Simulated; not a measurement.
# Dopants and impurities in MgF₂

Foreign atoms in MgF₂ (P4₂/mnm): Cu on a Mg site (Cu_Mg); Ga on a Mg site (Ga_Mg); Cs on a Mg site (Cs_Mg); Co on a Mg site (Co_Mg); Ge on a Mg site (Ge_Mg); Au on a Mg site (Au_Mg). All were run with PBEsol. Each line is the lowest formation energy of one defect, its slope the charge, its dots the transition levels. Chemical potentials are those of the pure elements.

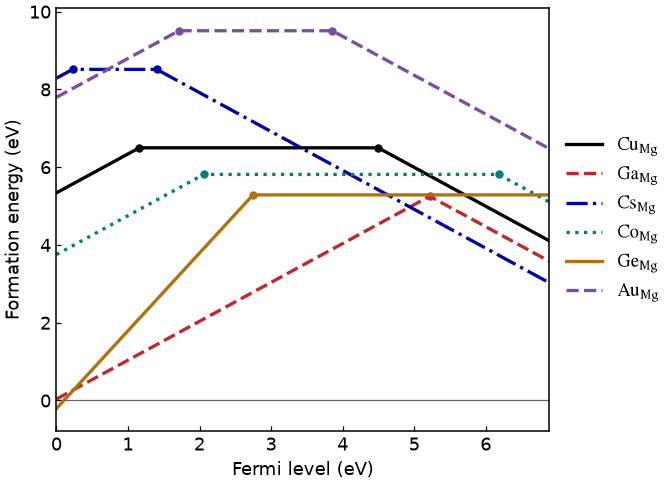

Cu_Mg, Ga_Mg, Co_Mg and Au_Mg can act either way, depending on the Fermi level.

```
defect  charge states  transition levels above the valence edge (eV)
 Cu_Mg       +1 to −1                  +1/0 at 1.16 and 0/−1 at 4.50
 Ga_Mg       +1 to −1                                  +1/−1 at 5.22
 Cs_Mg       +1 to −1                  +1/0 at 0.23 and 0/−1 at 1.40
 Co_Mg       +1 to −1                  +1/0 at 2.06 and 0/−1 at 6.18
 Ge_Mg       +2 to −1                                   +2/0 at 2.75
 Au_Mg       +1 to −1                  +1/0 at 1.71 and 0/−1 at 3.86
```

Charged states carry finite-size corrections of up to 1.71 eV. The gap of 6.89 eV is that of PBEsol, which is as a rule too small; with a hybrid functional levels can move by an eV or more too. Compounds of the foreign elements can set lower chemical potentials, which raises each defect's energy by an amount of its own and leaves its levels alone; so compare slopes and levels rather than heights.

Unless a measurement is named, the values are calculated.

Measured cost of this study's runs, whether or not they are used above, on shared hosts:

| run | level | formula | atoms | charge | k-mesh | cutoff | hardware | runs | wall time |
| --- | --- | --- | --- | --- | --- | --- | --- | --- | --- |
| relaxation of atoms | PBEsol | various | 18 to 72 | -1 to +2 | 1×1×1 to 2×2×1 | 420 eV | 4 threads of Arm Neoverse V1 | 12 | 2 s to 2.4 min each |
| relaxation of atoms | PBEsol, spin-polarised | various | 72 | -1 to +1 | 1×1×1 | 420 eV | 4 threads of Arm Neoverse V1 | 7 | 1.9 to 5.8 min each |
| SCF and bands | PBEsol | MgF2 | 6 | 0 | 6×6×9 | 420 eV | 4 threads of Arm Neoverse V1 | 8 | 3 to 3.3 s each |
| SCF, from a saved state | PBEsol | various | 72 | -1 to +2 | 2×2×2 | 420 eV | 4 threads of Arm Neoverse V1 | 11 | 83 s to 5.9 min each |
| SCF, from a saved state | PBEsol, spin-polarised | Mg23CuF48; Mg23GaF48; Mg23AuF48 | 72 | 0 | 2×2×2 | 420 eV | 4 threads of Arm Neoverse V1 | 8 | 2.1 to 5.3 min each |
| SCF and fields at the nuclei, from a saved state | PBEsol, spin-polarised | various | 72 | -1 to +1 | 2×2×2 | 420 eV | 4 threads of Arm Neoverse V1 | 7 | 90 s to 3.8 min each |
| SCF | PBEsol | MgF2 | 18 | 0 | 4×4×2 | 420 eV | 4 threads of Arm Neoverse V1 | 4 | 1.5 to 1.7 s each |
| place-levels (post-processing) | PBEsol | various | 72 | 0 | – | – | 4 threads of Arm Neoverse V1 | 4 | 0.37 to 0.55 s each |
| relaxation of atoms | PBEsol | CsMg23F48; MgF2 | 18 to 72 | -1 to +1 | 1×1×1 to 2×2×1 | 420 eV | 4 threads of Arm Neoverse V2 | 3 | 2 s to 3.7 min each |
| relaxation of atoms | PBEsol, spin-polarised | CsMg23F48 | 72 | 0 to +1 | 1×1×1 | 420 eV | 4 threads of Arm Neoverse V2 | 2 | 5.9 min each |
| SCF and bands | PBEsol | MgF2 | 6 | 0 | 6×6×9 | 420 eV | 4 threads of Arm Neoverse V2 | 2 | 2.6 to 2.8 s each |
| SCF, from a saved state | PBEsol | CsMg23F48 | 72 | -1 to +1 | 2×2×2 | 420 eV | 4 threads of Arm Neoverse V2 | 2 | 68 to 91 s each |
| SCF, from a saved state | PBEsol, spin-polarised | CsMg23F48 | 72 | 0 | 2×2×2 | 420 eV | 4 threads of Arm Neoverse V2 | 3 | 3.1 to 4.2 min each |
| SCF and fields at the nuclei, from a saved state | PBEsol, spin-polarised | CsMg23F48 | 72 | 0 to +1 | 2×2×2 | 420 eV | 4 threads of Arm Neoverse V2 | 2 | 2.8 min each |
| SCF | PBEsol | MgF2 | 18 | 0 | 4×4×2 | 420 eV | 4 threads of Arm Neoverse V2 | 1 | 1.3 s |
| place-levels (post-processing) | PBEsol | CsMg23F48 | 72 | 0 | – | – | 4 threads of Arm Neoverse V2 | 1 | 0.44 s |
| relaxation of atoms | PBEsol | Mg23CoF48; MgF2 | 18 to 72 | -1 to +1 | 1×1×1 to 2×2×1 | 420 eV | 4 threads of Intel Xeon 6975P-C (Granite Rapids) | 3 | 1.7 to 82 s each |
| relaxation of atoms | PBEsol, spin-polarised | Mg23CoF48 | 72 | -1 to +1 | 1×1×1 | 420 eV | 4 threads of Intel Xeon 6975P-C (Granite Rapids) | 5 | 83 s to 5.1 min each |
| SCF and bands | PBEsol | MgF2 | 6 | 0 | 6×6×9 | 420 eV | 4 threads of Intel Xeon 6975P-C (Granite Rapids) | 2 | 2.2 to 2.3 s each |
| SCF, from a saved state | PBEsol | Mg23CoF48 | 72 | -1 to +1 | 2×2×2 | 420 eV | 4 threads of Intel Xeon 6975P-C (Granite Rapids) | 2 | 45 to 72 s each |
| SCF, from a saved state | PBEsol, spin-polarised | Mg23CoF48 | 72 | 0 | 2×2×2 | 420 eV | 4 threads of Intel Xeon 6975P-C (Granite Rapids) | 5 | 4.3 to 29 min each |
| SCF and fields at the nuclei, from a saved state | PBEsol, spin-polarised | Mg23CoF48 | 72 | -1 to +1 | 2×2×2 | 420 eV | 4 threads of Intel Xeon 6975P-C (Granite Rapids) | 5 | 92 s to 1.8 min each |
| SCF | PBEsol | MgF2 | 18 | 0 | 4×4×2 | 420 eV | 4 threads of Intel Xeon 6975P-C (Granite Rapids) | 1 | 1.3 s |
| place-levels (post-processing) | PBEsol | Mg23CoF48 | 72 | 0 | – | – | 4 threads of Intel Xeon 6975P-C (Granite Rapids) | 1 | 0.74 s |

Each time is that of one step. Some steps read the files of earlier runs, which need not all be listed here.
